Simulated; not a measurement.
**Single-point calculation, with input and output: B2SiH5**

The run: single-point calculation of B2SiH5, multiplicity 2. Method and program: UKS r2SCAN-D4/def2-TZVPP.

The geometry comes from this level: PBE0-D4/def2-TZVP.

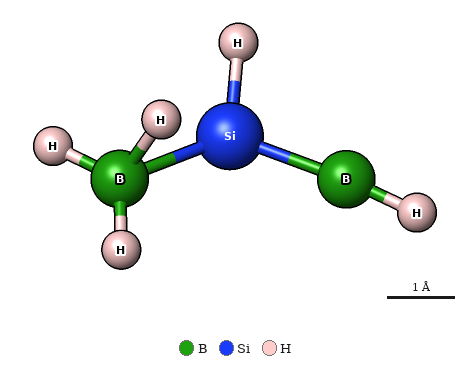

Figure 1. The structure as given in the input (ball-and-stick view, seen at a tilt).

## The input
```yaml
crystal:
  periodic: [false, false, false]
  atoms:
    - {symbol: B, position_ang: [-1.229698, 0.415117, -1.110571]}
    - {symbol: Si, position_ang: [-0.143841, 0.164249, 0.423360]}
    - {symbol: B, position_ang: [1.130575, -1.249211, 0.685944]}
    - {symbol: H, position_ang: [-1.966980, 0.478832, -2.031134]}
    - {symbol: H, position_ang: [1.590417, -0.232556, 0.001694]}
    - {symbol: H, position_ang: [0.016083, 1.481250, 1.099427]}
    - {symbol: H, position_ang: [1.661613, -1.269930, 1.756081]}
    - {symbol: H, position_ang: [1.051711, -2.201006, -0.029871]}
basis:
  gaussian: {orbitals: def2-TZVPP}
magnetization: {spin_polarized: true, initial_magnetization: 1}
hamiltonian: {xc: r2scan, dispersion: d4}
```

Hardware: 2 threads of Arm Neoverse V2, 23 GiB of memory available, shared host.

Launch command:
```bash
dft run in.yaml --threads 2 --pin off --events-out ev --progress --plain --max-ram 4352MiB
```

## Log
```
Functional definition: r2SCAN
  name "r2SCAN"
  cite "Furness, Kaplan, Ning, Perdew & Sun, J. Phys. Chem. Lett. 11, 8208 (2020) doi:10.1021/acs.jpclett.0c02405"
  cite "Furness, Kaplan, Ning, Perdew & Sun, J. Phys. Chem. Lett. 11, 9248 (2020) doi:10.1021/acs.jpclett.0c03077"
  parent r2scan
  parameter k0 = 0.174
  parameter k1 = 0.065
  parameter a1 = 4.9479
  exchange = r2scan_x(k0 = k0, k1 = k1, a1 = a1)
  correlation = r2scan_c
921 factors; their error is unknown
mean field evaluation 1: about -9300.7046 eV, gradient 2.9e1 eV
mean field evaluation 2: about -9248.8398 eV, gradient 7.3e1 eV
mean field evaluation 4: about -9306.1087 eV, gradient 8.4e0 eV
mean field evaluation 8: about -9306.6848 eV, gradient 1.4e-1 eV
mean field evaluation 16: about -9306.6610 eV, gradient 4.9e-3 eV
mean field evaluation 32: about -9306.6554 eV, gradient 6.0e-1 eV
mean field -9306.66095857 eV, -342.0134819460 hartree, gradient 3.5e-5 eV, S^2 0.758622; 3 other end points of the search recorded, 0 dependent functions left out
reference -9306.66097709 eV, -342.0134826265 hartree; 15, 14 occupied and 159, 160 virtual orbitals, 921 factors
Total energy: -9306.69278709 eV, -342.0146516227 hartree
```

## Results in brief

| quantity | value |
| --- | --- |
| outcome | converged |
| total energy | −9306.6928 eV |
| mean-field energy | −9306.6610 eV |
| dispersion energy | −0.0318 eV |
| ⟨S²⟩ | 0.759 |
| SCF solution under orbital rotations | stable |
| wall time | 7.5 s (CPU time 14 s) |
| peak memory | 0.24 GiB |
